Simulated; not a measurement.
# Which axis? Three views of GeSe

GeSe (space group R3m, No. 160); a = 3.919 Å and c = 9.872 Å. This is the relaxed structure, by PBEsol.

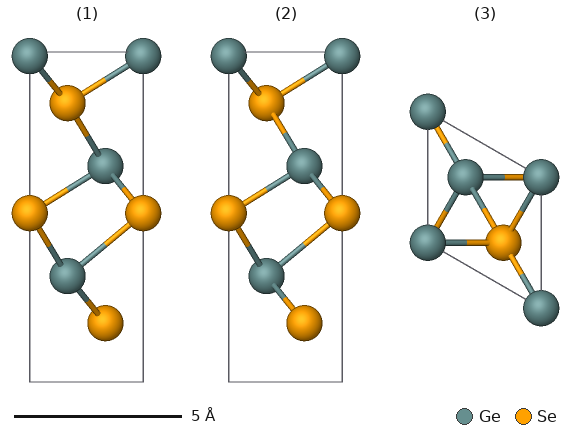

**Which panel looks down c?** Panel (3). Down c the outline of a hexagonal cell is a rhombus with angles of 60° and 120°, 3.92 Å on a side. The other two show rectangles of 3.39 by 9.87 Å, since a and b make an angle of 120° and so one of them is seen foreshortened.

Atoms that lie behind one another merge in such a view: the 12 balls drawn show at 8 places down a, 8 places down b and 6 places down c.

The structure is taken as given: this run doesn't tell whether it is the form that the compound takes at room conditions.

The run (cell relaxation, PBEsol, GeSe, 2 atoms, k-mesh 12×12×12, cutoff 420 eV) took 15 s on 4 threads of Intel Xeon 6975P-C (Granite Rapids), shared host.
